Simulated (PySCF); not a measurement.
CH$_{3}$BrSi: excited-state calculation

System: CH$_{3}$BrSi, SMILES C[Si]Br.
Method: TDA (XLYP)/pc-0, RKS (PySCF 2.14.0).

The geometry was optimised with HF/LANL2DZ.

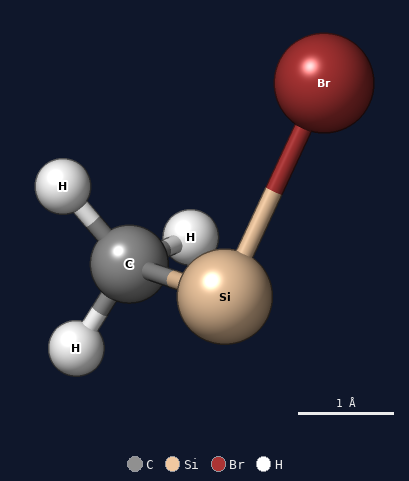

The structure as given in the input (ball-and-stick view, seen at a tilt). Bond lengths as drawn: Br–Si 2.49 Å, C–H 1.08 to 1.09 Å and C–Si 1.89 Å.

**The input (input.py)**
```python
# C[Si]Br
from pyscf import gto, dft, tdscf

mol = gto.M(
    atom='''
C   -0.480130   0.409465  -0.194910
Si  -0.039035  -0.753502   1.228454
Br   2.170606  -1.498535   0.361948
H    0.260693   1.197219  -0.298897
H   -1.447782   0.862015  -0.011423
H   -0.517914  -0.126460  -1.139163
''',
    basis='pc-0',
    charge=0,
    verbose=4,
    max_memory=1860,
    spin=0,
)

mf = dft.RKS(mol)
mf.xc = 'xlyp'
mf.kernel()

e_tot = mf.e_tot
print('Final energy', e_tot)

td = mf.TDA()
td.nstates = 8
td.kernel()
td.analyze()
roots = td.e * 27.211386
osc = td.oscillator_strength()
print('state   eV      nm      f')
for i, (w, f) in enumerate(zip(roots, osc), 1):
    print('%3d %9.4f %8.1f %9.5f' % (i, w, 1239.842 / w, f))
```

Run as:
```bash
OMP_NUM_THREADS=1 python input.py
```

**The program's output**
```
PySCF version 2.14.0

[INPUT] num. atoms = 6
[INPUT] num. electrons = 58
[INPUT] charge = 0
[INPUT] spin (= nelec alpha-beta = 2S) = 0
[INPUT] symmetry False subgroup None
[INPUT] Mole.unit = angstrom
[INPUT] Symbol           X                Y                Z      unit          X                Y                Z       unit  Magmom
[INPUT]  1 C     -0.480130000000   0.409465000000  -0.194910000000 AA   -0.907314204187   0.773776707595  -0.368326518939 Bohr   0.0
[INPUT]  2 Si    -0.039035000000  -0.753502000000   1.228454000000 AA   -0.073765459272  -1.423912414312   2.321441616626 Bohr   0.0
[INPUT]  3 Br     2.170606000000  -1.498535000000   0.361948000000 AA    4.101850864338  -2.831820738075   0.683982591334 Bohr   0.0
[INPUT]  4 H      0.260693000000   1.197219000000  -0.298897000000 AA    0.492638372591   2.262416021126  -0.564833469454 Bohr   0.0
[INPUT]  5 H     -1.447782000000   0.862015000000  -0.011423000000 AA   -2.735911468075   1.628972265267  -0.021586341521 Bohr   0.0
[INPUT]  6 H     -0.517914000000  -0.126460000000  -1.139163000000 AA   -0.978715616078  -0.238974765712  -2.152706081238 Bohr   0.0

nuclear repulsion = 195.158853332086
number of shells = 10
number of NR pGTOs = 98
number of NR cGTOs = 50
basis = pc-0
ecp = {}

******** <class 'pyscf.dft.rks.RKS'> ********
method = RKS
initial guess = minao
damping factor = 0
level_shift factor = 0
DIIS = <class 'pyscf.scf.diis.CDIIS'>
diis_start_cycle = 1
diis_space = 8
diis_damp = 0
SCF conv_tol = 1e-09
SCF conv_tol_grad = None
SCF max_cycles = 50
direct_scf = True
direct_scf_tol = 1e-13
XC library pyscf.dft.libxc version 7.0.0
    S. Lehtola, C. Steigemann, M. J.T. Oliveira, and M. A.L. Marques.,  SoftwareX 7, 1–5 (2018)
XC functionals = xlyp
    X. Xu and W. A. Goddard.,  Proc. Natl. Acad. Sci. U. S. A. 101, 2673 (2004)
radial grids:
    Treutler-Ahlrichs [JCP 102, 346 (1995); DOI:10.1063/1.469408] (M4) radial grids

becke partition: Becke, JCP 88, 2547 (1988); DOI:10.1063/1.454033
pruning grids: <function nwchem_prune>
grids dens level: 3
symmetrized grids: False
atomic radii adjust function: <function treutler_atomic_radii_adjust>
small_rho_cutoff = 0
Set gradient conv threshold to 3.16228e-05
Initial guess from minao.
tot grids = 83152
init E= -2895.83008443641
  HOMO = -0.246189245487703  LUMO = -0.13612332701313  gap/eV = 2.99505
cycle= 1 E= -2901.77058506646  delta_E= -5.94  |g|= 1.38  |ddm|= 2.08e+03
  HOMO = -0.103628978247094  LUMO = -0.0930361444236927  gap/eV = 0.28825
cycle= 2 E= -2900.99581796061  delta_E= 0.775  |g|= 1.31  |ddm|= 2.94
  HOMO = -0.0949610228829592  LUMO = -0.00109601136766224  gap/eV = 2.55420
cycle= 3 E= -2901.61901350182  delta_E= -0.623  |g|= 0.57  |ddm|= 3.57
  HOMO = -0.150739888608416  LUMO = -0.104259012197559  gap/eV = 1.26481
cycle= 4 E= -2901.83098405923  delta_E= -0.212  |g|= 0.255  |ddm|= 2.42
  HOMO = -0.165193463737181  LUMO = -0.0995081913854797  gap/eV = 1.78739
cycle= 5 E= -2901.85699826697  delta_E= -0.026  |g|= 0.156  |ddm|= 0.735
  HOMO = -0.16106280815355  LUMO = -0.103794949034222  gap/eV = 1.55834
cycle= 6 E= -2901.86216417868  delta_E= -0.00517  |g|= 0.0704  |ddm|= 0.374
  HOMO = -0.16325802426364  LUMO = -0.10161500787144  gap/eV = 1.67739
cycle= 7 E= -2901.86491217209  delta_E= -0.00275  |g|= 0.02  |ddm|= 0.12
  HOMO = -0.164467801274119  LUMO = -0.100854068358614  gap/eV = 1.73102
cycle= 8 E= -2901.86516295761  delta_E= -0.000251  |g|= 0.00126  |ddm|= 0.0522
  HOMO = -0.164233103317521  LUMO = -0.100689930725455  gap/eV = 1.72910
cycle= 9 E= -2901.86516408842  delta_E= -1.13e-06  |g|= 0.000203  |ddm|= 0.00435
  HOMO = -0.164271921950999  LUMO = -0.100719966611639  gap/eV = 1.72934
cycle= 10 E= -2901.86516410711  delta_E= -1.87e-08  |g|= 3.74e-05  |ddm|= 0.000568
  HOMO = -0.164268977784122  LUMO = -0.100720324629966  gap/eV = 1.72925
cycle= 11 E= -2901.86516410805  delta_E= -9.41e-10  |g|= 5.4e-06  |ddm|= 0.000116
  HOMO = -0.164270213533374  LUMO = -0.100719883057754  gap/eV = 1.72929
```

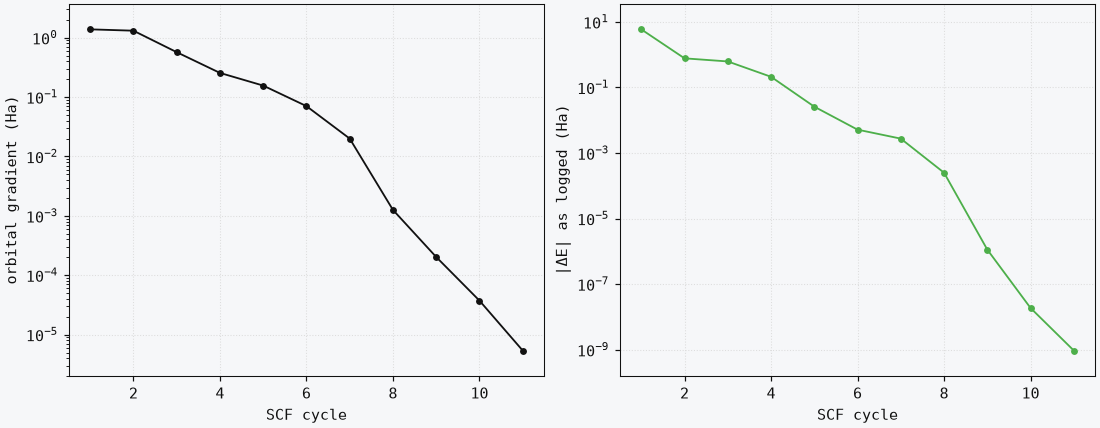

Convergence of the self-consistent field: orbital gradient and size of the energy change against the SCF cycle. The residual falls at every step.

```
Extra cycle  E= -2901.8651641079  delta_E= 1.46e-10  |g|= 1.61e-05  |ddm|= 5.57e-05
converged SCF energy = -2901.8651641079
Final energy -2901.865164107901

******** <class 'pyscf.tdscf.rks.TDA'> for <class 'pyscf.dft.rks.RKS'> ********
nstates = 8 singlet
deg_eia_thresh = 1.000e-03
wfnsym = None
conv_tol = 1e-05
eigh lindep = 1e-12
eigh level_shift = 0
eigh max_cycle = 100

Excitation energies (eV)
[2.04297645 3.16302381 3.85580227 4.46819622 4.93597984 5.58240704
 6.29639886 7.21316168]

** Singlet excitation energies and oscillator strengths **
      28 -> 30        0.19601
      29 -> 30        0.67798
      28 -> 30       -0.67226
      29 -> 30        0.18726
      26 -> 31       -0.15107
      27 -> 30       -0.62874
      28 -> 31       -0.16020
      29 -> 31        0.22246
      26 -> 30        0.70103
      27 -> 30       -0.11460
      28 -> 31       -0.31828
      29 -> 31       -0.61453
      27 -> 31       -0.70528
      26 -> 31        0.34480
      27 -> 30        0.11640
      28 -> 31       -0.54198
      29 -> 31        0.20415
      29 -> 32       -0.12689
      24 -> 30        0.70300

** Transition electric dipole moments (AU) **
state          X           Y           Z        Dip. S.      Osc.
  1        -0.1068     -0.1819     -0.1157      0.0579      0.0029
  2        -0.1940     -0.3308     -0.2102      0.1913      0.0148
  3         0.5544     -0.2086     -0.1831      0.3843      0.0363
  4        -0.1086     -0.1853     -0.1177      0.0600      0.0066
  5         0.3690     -0.1271     -0.1406      0.1721      0.0208
  6        -0.0356     -0.0608     -0.0387      0.0065      0.0009
  7        -0.8195      0.3143      0.2617      0.8389      0.1294
  8        -0.0311     -0.0546     -0.0329      0.0050      0.0009

** Transition velocity dipole moments (imaginary part, AU) **
state          X           Y           Z        Dip. S.      Osc.
  1        -0.0122     -0.0208     -0.0132      0.0008      0.0067
  2        -0.0267     -0.0456     -0.0290      0.0036      0.0208
  3        -0.1266      0.0231      0.0804      0.0230      0.1084
  4        -0.0302     -0.0515     -0.0327      0.0046      0.0188
  5        -0.0096      0.0464     -0.0642      0.0064      0.0234
  6        -0.0431     -0.0735     -0.0467      0.0094      0.0307
  7        -0.0940      0.0409      0.0224      0.0110      0.0317
  8         0.0030      0.0052      0.0037      0.0000      0.0001

** Transition magnetic dipole moments (imaginary part, AU) **
state          X           Y           Z
  1        -0.8109      0.4704      0.0077
  2        -0.6891      0.8730     -0.7379
  3         0.0480      0.0821      0.0518
  4        -0.5742     -0.2775      0.9668
  5         0.0190      0.0327      0.0209
  6        -0.1225      0.3517     -0.4413
  7         0.4668      0.7961      0.5060
  8         0.0168      0.1401     -0.2408
state   eV      nm      f
  1    2.0430    606.9   0.00290
  2    3.1630    392.0   0.01482
  3    3.8558    321.6   0.03631
  4    4.4682    277.5   0.00657
  5    4.9360    251.2   0.02081
  6    5.5824    222.1   0.00088
  7    6.2964    196.9   0.12940
  8    7.2132    171.9   0.00089
```

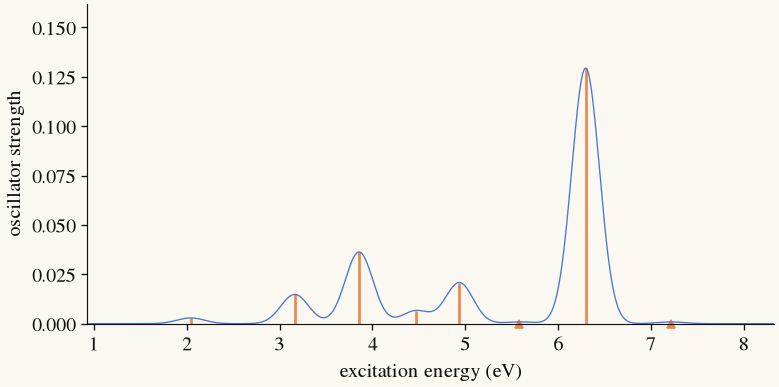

Computed excitations as sticks (degenerate states added up, dark ones marked on the axis), with a Gaussian envelope of 0.35 eV full width at half maximum, scaled to the tallest. Of the 8 states the lowest lies at 2.04 eV (f = 0.003); the strongest line is at 6.30 eV, or 197 nm (f = 0.129).

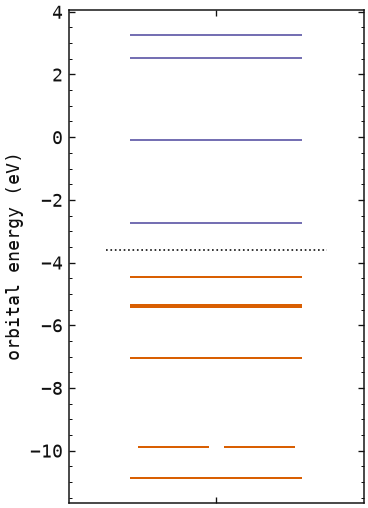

Orbital energies near the frontier; the dotted line parts filled from empty levels, and levels within 0.02 eV of each other stand side by side. Highest filled −4.47 eV, lowest empty −2.74 eV, 1.73 eV apart.

**Key numbers**

- outcome: converged
- total energy: −2901.865164 hartree
- basis functions: 50
- HOMO: −4.47 eV
- LUMO: −2.74 eV
- dipole moment: 0.66 D
- lowest excitation: 2.04 eV
- hardware: 1 thread of Arm Neoverse V1, 24 GiB of memory available, shared host
- wall time: 24 s
- peak memory: 0.34 GiB
